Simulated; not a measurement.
# MnCu₂SnS₄: one map for each spin

MnCu₂SnS₄ in the tetragonal space group I4̄2m; a = 5.506 Å and c = 10.835 Å. Its bands are unfolded onto a lattice whose cell is four times smaller. The run ends with a net moment of 4.8 μB a cell. Computed with LDA (a plane-wave cutoff of 420 eV and 10 × 10 × 10 k-points). Zero is the Fermi level.

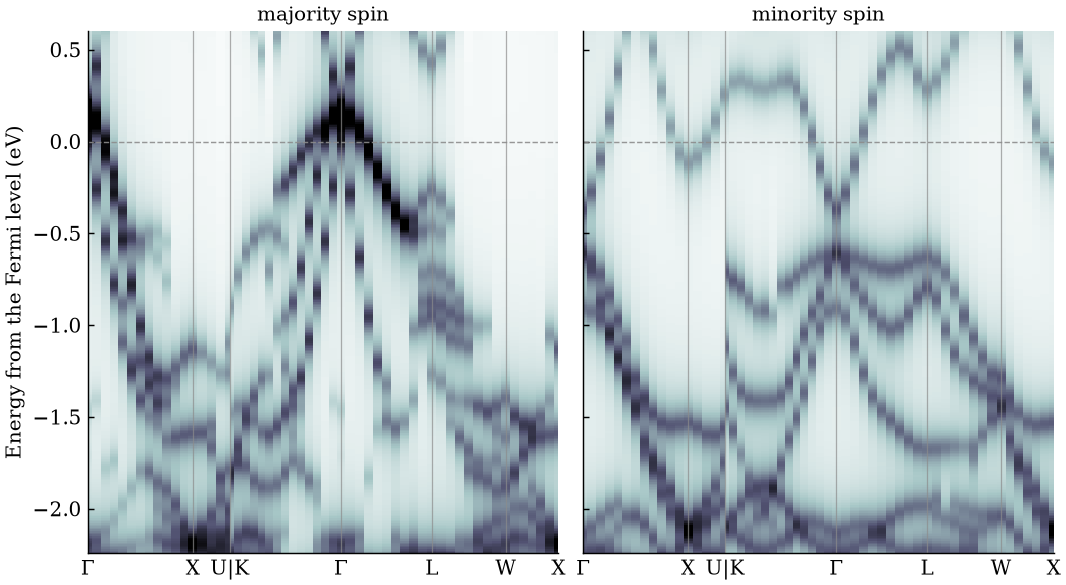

Both spins have states at or near the Fermi level along this path. The state was reached from one start with parallel moments; other magnetic orders weren't compared here. Without a Hubbard U or exact exchange the splitting between the spins often comes out too small in compounds of this kind. For this picture levels are drawn 120 meV wide (full width at half height); dark means much weight. Whether MnCu₂SnS₄ takes this structure at room conditions isn't tested here. The run has no spin–orbit coupling, which matters for Sn.

Run time: 2.2 min on 4 threads of Intel Xeon Platinum 8559C (Emerald Rapids), shared host (SCF, states at listed k-points, bands and DOS, LDA, spin-polarised, MnCu2SnS4, 8 atoms, k-mesh 10×10×10, cutoff 420 eV, dense mesh 12×12×12).
